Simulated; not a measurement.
# Geometry relaxation of HgTe (part 1 of 2)

System: HgTe (2 atoms in the cell).
Method: DFT PBE, scalar-relativistic, plane waves, PAW, no spin polarisation.

The structure derives from an entry of the Crystallography Open Database. It belongs to a series of runs on one base structure; here: relaxed at -3 GPa. Figures and captions count atoms from 1; the log counts them from 0 in places.

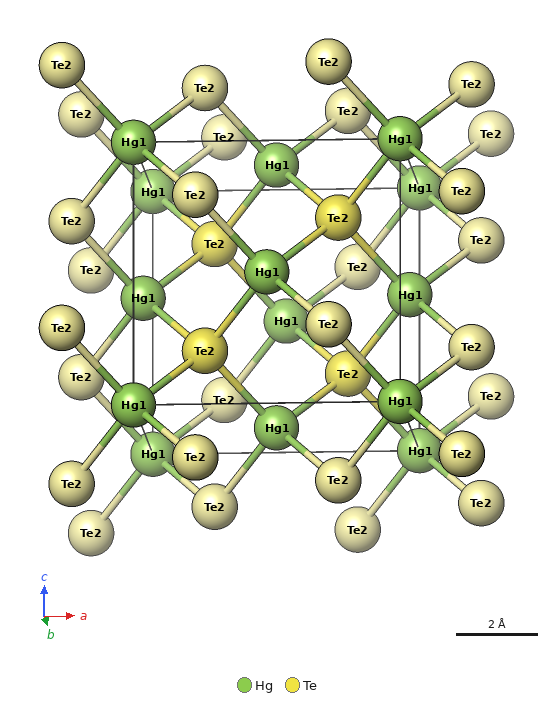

Fig. 1: The structure as given in the input (ball-and-stick view of the cell 4 times as large as that of the calculation, set on its symmetry axes, seen at an oblique angle; neighbours outside the cell are drawn fainter; atoms are numbered from 1 in the order of the input). Near neighbours in the crystal (not all of them lie inside the picture): Hg has 4 Te at 2.88 Å; Te has 4 Hg at 2.88 Å.

### Input
```yaml
crystal:
  lattice:
    - [0.0, 3.326464758, 3.326464758]
    - [3.326464758, 0.0, 3.326464758]
    - [3.326464758, 3.326464758, 0.0]
  atoms:
    - { symbol: Hg, position: [0.0, 0.0, 0.0] }
    - { symbol: Te, position: [0.75, 0.75, 0.75] }
basis:
  ecutwfc: 420
kpoints:
  mp_grid: { grid: [12, 12, 12] }
hamiltonian:
  xc: pbe
scf:
  occupations: { method: fermi_dirac, width: 0.15 }
output:
  forces: true
  stress: true
  eigenvalues: true
relax:
  adjacent_minimum: "off"
  f_tol: 0.001
  max_steps: 60
  cell: { stress_tol: 0.02, p_target: -3.0 }
```

Run on 1 thread of Arm Neoverse V1, 112 GiB of memory available, shared host.

Command:
```bash
dft run input.yaml --threads 1 --pin off --max-ram 3072MiB --backend cpu --events-out ev --progress --plain --runs-dir out
```

### Output
```
band count auto-derived: 23 (N_el = 36.0; filled up to band 18; 22 by the electrons, moments and atoms)
Engine: dft, aarch64-unknown-linux-gnu
Pseudopotentials: kind: paw
Pseudopotential: Hg, paw, valence charge 20, recommended cutoff 420 eV (normal), Hg.paw
Pseudopotential: Te, paw, valence charge 16, recommended cutoff 420 eV (normal), Te.paw
Functional definition: PBE
  parameter kappa = 0.804
  parameter beta = 0.06672455060314922
  exchange = pbe_x(kappa = kappa, mu = beta*pi^2/3)
  correlation = pbe_c(beta = beta)
Crystal: 2 atoms, lattice volume = 73.617 Å³
Basis set: ecut = 420 eV, 1459 PW (Γ), exchange–correlation on 64×64×64 points (8 copies of the dense FFT grid, shifted against one another)
Bands: 23, of which v1, the nominal top of the filled ones, is band 18 counted from 1 (17 counted from 0)
Symmetry: 24 space group operations
Space group: F-43m (ITA 216), of the structure as read, at distance tolerance 4.2e-5 Å
k-points: 72 of 1728 (time reversal used)
Non-local potential: Hg, projectors of the file, l = 0: 3, l = 1: 2, l = 2: 2, l = 3: 1
Non-local potential: Te, projectors of the file, l = 0: 2, l = 1: 2, l = 2: 2, l = 3: 2
PAW form: soft (Blöchl's): semilocal exchange-correlation on the pseudo side does not see the compensation charge
PAW one-centre angular grid: Hg, 590 points (default); XC on 64 Gauss nodes
PAW one-centre angular grid: Te, 590 points (default); XC on 64 Gauss nodes
Initial density: superposition of atomic densities (neutral atoms: chi_scale 0, normalization atom), corrected by the library's trained network
Initial wavefunctions: pseudopotential atomic-orbital guess
Functional: x = pbe(κ = 0.804, μ = 0.2195149727645171), c = pbe(β = 0.06672455060314922)
SCF iter   1: F=—  HF=-20793.752406 eV  |F-HF|=—  |Δ(HF+E_count)|=         —  Δρ=1.24e-3  dr2=2.67e-3  ethr=1.77e-3  ⟨swp⟩=5.8  Hψ=7728  notcnv=0
preconditioner: auto → none  [metal: Δε(μ)=0.348 eV  Ē_g=10.917 eV  σ=0.150 eV  W_gap=0.49  n_scr=14 (ndim 8)  ℏωp=18.4 eV  f_vac=0.206  D(μ)=0.10/eV (n_scr^D=0)  sad-step TF]
SCF iter   2: F=—  HF=-20793.752307 eV  |F-HF|=—  |Δ(HF+E_count)|=   9.92e-5  Δρ=7.95e-4  dr2=1.12e-3  ethr=7.43e-6  ⟨swp⟩=2.1  Hψ=2816  notcnv=0
SCF iter   3: F=—  HF=-20793.752457 eV  |F-HF|=—  |Δ(HF+E_count)|=   1.50e-4  Δρ=4.13e-4  dr2=1.15e-4  ethr=3.11e-6  ⟨swp⟩=2.0  Hψ=2307  notcnv=0
SCF iter   4: F=—  HF=-20793.752443 eV  |F-HF|=—  |Δ(HF+E_count)|=   1.41e-5  Δρ=1.11e-4  dr2=8.76e-6  ethr=3.19e-7  ⟨swp⟩=2.3  Hψ=2928  notcnv=0
SCF iter   5: F=—  HF=-20793.752444 eV  |F-HF|=—  |Δ(HF+E_count)|=   1.34e-6  Δρ=2.75e-5  dr2=9.05e-7  ethr=2.43e-8  ⟨swp⟩=2.0  Hψ=2316  notcnv=0
SCF iter   6: F=-20793.752445 eV  HF=-20793.752445 eV  |F-HF|=7.83e-8  |Δ(HF+E_count)|=   8.14e-7  Δρ=5.45e-6  dr2=2.31e-8  ethr=2.78e-10  ⟨swp⟩=4.7  Hψ=7575  notcnv=0
SCF 1 converged in 6 iterations: F = -20793.752445 eV  dr2 = 2.31e-8
  greatest PAW one-centre occupation: 1.000 electrons in one spin orbital (limit 2), on the Hg atom at site 0 (counted from 0), in its partial waves of l = 0
relax step   1: F+E_penalty+E_count = -20793.75244520 eV  Δ(F+E_penalty+E_count) = +0.000e0 eV  max|allowed force component| = 7.286e-17 eV/Å  Δτ_max = 0.0000 Å  P = -0.010 GPa  Ω = 73.617 Å³  (6 SCF iters, dr2 threshold 1.00e-7 eV, accepted)
Crystal: 2 atoms, lattice volume = 81.935 Å³
Basis set: ecut = 420 eV, 1639 PW (Γ), exchange–correlation on 64×64×64 points (8 copies of the dense FFT grid, shifted against one another)
Initial density: handed on by an earlier stage of this run
Initial wavefunctions: those handed on with the density
iter 1 solved again at ethr=2.26e-5 eV; its pass at ethr=3.10e-3 eV (dr2=8.15e-3 eV) is discarded
SCF iter   1: F=—  HF=-20793.673312 eV  |F-HF|=—  |Δ(HF+E_count)|=         —  Δρ=2.88e-3  dr2=9.58e-3  ethr=2.26e-5  ⟨swp⟩=2.0  Hψ=9871  notcnv=0
preconditioner: auto → none  [metal: Δε(μ)=0.260 eV  Ē_g=10.496 eV  σ=0.150 eV  W_gap=0.35  n_scr=14 (ndim 8)  ℏωp=17.4 eV  f_vac=0.241  D(μ)=0.15/eV (n_scr^D=0)]
SCF iter   2: F=—  HF=-20793.671475 eV  |F-HF|=—  |Δ(HF+E_count)|=   1.84e-3  Δρ=1.30e-3  dr2=1.73e-3  ethr=2.26e-5  ⟨swp⟩=2.0  Hψ=2235  notcnv=0
SCF iter   3: F=—  HF=-20793.671063 eV  |F-HF|=—  |Δ(HF+E_count)|=   4.12e-4  Δρ=5.20e-4  dr2=1.58e-4  ethr=4.81e-6  ⟨swp⟩=2.0  Hψ=2232  notcnv=0
SCF iter   4: F=—  HF=-20793.671157 eV  |F-HF|=—  |Δ(HF+E_count)|=   9.37e-5  Δρ=6.87e-5  dr2=2.84e-6  ethr=4.39e-7  ⟨swp⟩=2.0  Hψ=2322  notcnv=0
SCF iter   5: F=-20793.671160 eV  HF=-20793.671159 eV  |F-HF|=1.84e-7  |Δ(HF+E_count)|=   2.17e-6  Δρ=1.71e-5  dr2=1.40e-7  ethr=5.56e-10  ⟨swp⟩=7.2  Hψ=8078  notcnv=0
SCF 2 converged in 5 iterations: F = -20793.671160 eV  dr2 = 1.40e-7
relax step   2: F+E_penalty+E_count = -20793.67115954 eV  Δ(F+E_penalty+E_count) = +8.129e-2 eV  max|allowed force component| = 2.776e-17 eV/Å  Δτ_max = 0.0000 Å  P = -2.739 GPa  Ω = 81.935 Å³  energy of the carried Pulay correction = -1.503e-3 eV  (5 SCF iters, dr2 threshold 2.00e-7 eV, accepted)
Crystal: 2 atoms, lattice volume = 82.831 Å³
iter 1 solved again at ethr=1.86e-7 eV; its pass at ethr=3.10e-3 eV (dr2=6.71e-5 eV) is discarded
SCF iter   1: F=—  HF=-20793.655168 eV  |F-HF|=—  |Δ(HF+E_count)|=         —  Δρ=2.67e-4  dr2=8.04e-5  ethr=1.86e-7  ⟨swp⟩=3.0  Hψ=9334  notcnv=0
preconditioner: auto → none  [metal: Δε(μ)=0.183 eV  Ē_g=10.403 eV  σ=0.150 eV  W_gap=0.27  n_scr=14 (ndim 8)  ℏωp=17.3 eV  f_vac=0.241  D(μ)=0.15/eV (n_scr^D=0)]
SCF iter   2: F=—  HF=-20793.655155 eV  |F-HF|=—  |Δ(HF+E_count)|=   1.34e-5  Δρ=1.21e-4  dr2=1.47e-5  ethr=1.86e-7  ⟨swp⟩=2.0  Hψ=2235  notcnv=0
SCF iter   3: F=—  HF=-20793.655152 eV  |F-HF|=—  |Δ(HF+E_count)|=   2.95e-6  Δρ=5.26e-5  dr2=1.53e-6  ethr=4.08e-8  ⟨swp⟩=2.0  Hψ=2232  notcnv=0
SCF iter   4: F=-20793.655153 eV  HF=-20793.655153 eV  |F-HF|=2.07e-8  |Δ(HF+E_count)|=   1.02e-6  Δρ=7.31e-6  dr2=2.88e-8  ethr=4.74e-10  ⟨swp⟩=3.7  Hψ=7022  notcnv=0
SCF 3 converged in 4 iterations: F = -20793.655153 eV  dr2 = 2.88e-8
relax step   3: F+E_penalty+E_count = -20793.65515284 eV  Δ(F+E_penalty+E_count) = +1.601e-2 eV  max|allowed force component| = 2.602e-17 eV/Å  Δτ_max = 0.0000 Å  P = -2.931 GPa  Ω = 82.831 Å³  energy of the carried Pulay correction = -1.655e-3 eV  (4 SCF iters, dr2 threshold 1.71e-7 eV, accepted)
Crystal: 2 atoms, lattice volume = 83.157 Å³
iter 1 solved again at ethr=3.06e-8 eV; its pass at ethr=3.10e-3 eV (dr2=1.10e-5 eV) is discarded
SCF iter   1: F=—  HF=-20793.649062 eV  |F-HF|=—  |Δ(HF+E_count)|=         —  Δρ=9.97e-5  dr2=1.08e-5  ethr=3.06e-8  ⟨swp⟩=3.2  Hψ=9262  notcnv=0
preconditioner: auto → none  [metal: Δε(μ)=0.182 eV  Ē_g=10.384 eV  σ=0.150 eV  W_gap=0.27  n_scr=14 (ndim 8)  ℏωp=17.3 eV  f_vac=0.241  D(μ)=0.16/eV (n_scr^D=0)]
SCF iter   2: F=—  HF=-20793.649059 eV  |F-HF|=—  |Δ(HF+E_count)|=   2.08e-6  Δρ=4.46e-5  dr2=1.95e-6  ethr=3.00e-8  ⟨swp⟩=2.0  Hψ=2235  notcnv=0
SCF iter   3: F=—  HF=-20793.649059 eV  |F-HF|=—  |Δ(HF+E_count)|=   3.86e-7  Δρ=1.98e-5  dr2=2.20e-7  ethr=5.43e-9  ⟨swp⟩=2.0  Hψ=2232  notcnv=0
SCF iter   4: F=-20793.649059 eV  HF=-20793.649059 eV  |F-HF|=2.62e-9  |Δ(HF+E_count)|=   1.24e-7  Δρ=3.29e-6  dr2=6.36e-9  ethr=3.31e-11  ⟨swp⟩=3.7  Hψ=6909  notcnv=0
SCF 4 converged in 4 iterations: F = -20793.649059 eV  dr2 = 6.36e-9
relax step   4: F+E_penalty+E_count = -20793.64905918 eV  Δ(F+E_penalty+E_count) = +6.094e-3 eV  max|allowed force component| = 5.060e-17 eV/Å  Δτ_max = 0.0000 Å  P = -2.997 GPa  Ω = 83.157 Å³  energy of the carried Pulay correction = -1.710e-3 eV  (4 SCF iters, dr2 threshold 1.19e-8 eV, accepted)
Basis set: ecut = 420 eV, 1639 PW (Γ), exchange–correlation on 72×72×72 points (8 copies of the dense FFT grid, shifted against one another)
Initial wavefunctions: pseudopotential atomic-orbital guess (no wavefunctions were taken with the density)
iter 1 solved again at ethr=9.43e-8 eV; its pass at ethr=3.10e-3 eV (dr2=3.39e-5 eV) is discarded
SCF iter   1: F=—  HF=-20793.644313 eV  |F-HF|=—  |Δ(HF+E_count)|=         —  Δρ=4.13e-4  dr2=6.50e-6  ethr=9.43e-8  ⟨swp⟩=4.0  Hψ=12322  notcnv=0
preconditioner: auto → none  [metal: Δε(μ)=0.182 eV  Ē_g=10.384 eV  σ=0.150 eV  W_gap=0.27  n_scr=14 (ndim 8)  ℏωp=17.3 eV  f_vac=0.243  D(μ)=0.16/eV (n_scr^D=0)]
SCF iter   2: F=—  HF=-20793.648684 eV  |F-HF|=—  |Δ(HF+E_count)|=   4.37e-3  Δρ=2.04e-4  dr2=1.31e-6  ethr=1.80e-8  ⟨swp⟩=2.0  Hψ=2339  notcnv=0
SCF iter   3: F=—  HF=-20793.650289 eV  |F-HF|=—  |Δ(HF+E_count)|=   1.60e-3  Δρ=3.29e-5  dr2=1.31e-7  ethr=3.63e-9  ⟨swp⟩=2.0  Hψ=2700  notcnv=0
SCF iter   4: F=—  HF=-20793.650327 eV  |F-HF|=—  |Δ(HF+E_count)|=   3.87e-5  Δρ=9.25e-6  dr2=4.62e-8  ethr=3.63e-10  ⟨swp⟩=2.0  Hψ=2696  notcnv=0
SCF iter   5: F=—  HF=-20793.650329 eV  |F-HF|=—  |Δ(HF+E_count)|=   2.01e-6  Δρ=3.20e-6  dr2=4.06e-9  ethr=1.28e-10  ⟨swp⟩=2.0  Hψ=2232  notcnv=0
SCF iter   6: F=—  HF=-20793.650330 eV  |F-HF|=—  |Δ(HF+E_count)|=   3.30e-7  Δρ=6.25e-7  dr2=1.80e-10  ethr=1.13e-11  ⟨swp⟩=2.0  Hψ=2307  notcnv=0
SCF iter   7: F=—  HF=-20793.650330 eV  |F-HF|=—  |Δ(HF+E_count)|=   1.13e-8  Δρ=9.00e-8  dr2=6.46e-12  ethr=1.00e-12  ⟨swp⟩=2.0  Hψ=2336  notcnv=0
SCF iter   8: F=-20793.650330 eV  HF=-20793.650330 eV  |F-HF|=7.28e-12  |Δ(HF+E_count)|=  2.07e-10  Δρ=7.67e-9  dr2=9.22e-14  ethr=1.00e-12  ⟨swp⟩=6.0  Hψ=6481  notcnv=0
SCF 5 converged in 8 iterations: F = -20793.650330 eV  dr2 = 9.22e-14
relax step   5: F+E_penalty+E_count = -20793.65032978 eV  Δ(F+E_penalty+E_count) = -1.271e-3 eV  max|allowed force component| = 2.168e-17 eV/Å  Δτ_max = 0.0000 Å  P = -3.010 GPa  Ω = 83.157 Å³  stress off target by 9.69e-3 GPa  SCF on the basis re-selected at this cell (its energy is not comparable with the rows above)  (8 SCF iters)
```

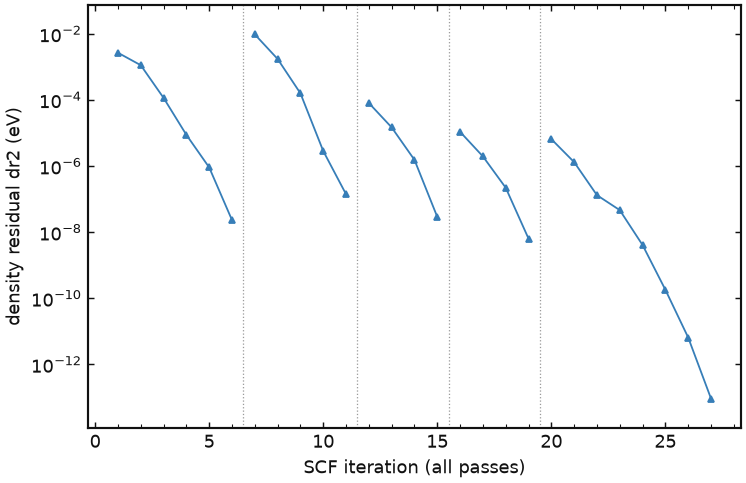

Fig. 2: Convergence of the self-consistent field: density residual dr2 against the SCF iteration. The dotted lines part the SCF passes of the relaxation: geometry steps, rejected trials and re-solves on a re-selected basis. The 5 passes take 4 to 8 iterations each, 27 in all.

Cost: the PBE cell relaxation behind this (2 atoms in its input) needed 76 s of wall time on one thread of Arm Neoverse V1. The machine was shared, and the program was a development build.
